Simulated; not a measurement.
# Monte Carlo simulation of the spins in FeO

FeO (space group I4/mmm, No. 139); a = 3.204 Å and c = 4.167 Å. Classical Heisenberg spins (512 of them), simulated by Monte Carlo with exchange couplings computed with PBEsol with a Hubbard term (U − J = 4.5 eV on Fe, a chosen value on which the result depends).

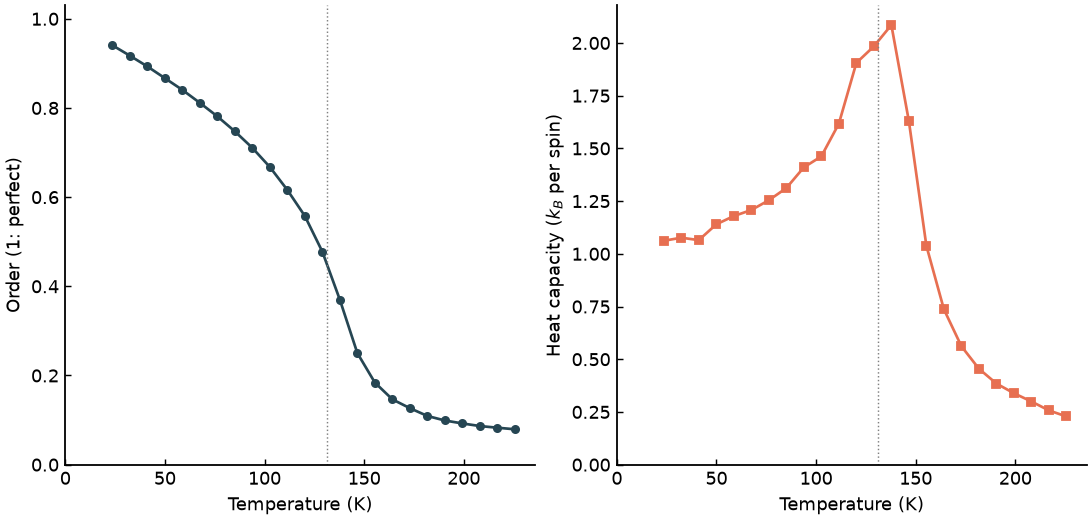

The heat capacity peaks near 131 K, where the antiferromagnetic order breaks down; the grid of temperatures makes this uncertain by some 9 K. Mean-field theory with the same couplings puts the transition at 196 K, about 50 % higher, because it leaves out the fluctuations of neighbouring spins. Couplings and temperature belong to the order that was computed; the real material may order differently. Above the peak a little order remains because the simulated piece of crystal is finite, and the scatter of the points is statistical. Towards low temperature the heat capacity tends to one k_B per spin, not to zero: the spins are classical vectors.

Whether FeO takes this structure at room conditions isn't tested here.

Measured cost: 20 min on 4 threads of Arm Neoverse V1, shared host (SCF, exchange couplings and bands, from a saved state, PBEsol+U, spin-polarised, FeO, 4 atoms, k-mesh 10×10×6, cutoff 420 eV). The earlier runs whose files it reads are not counted.
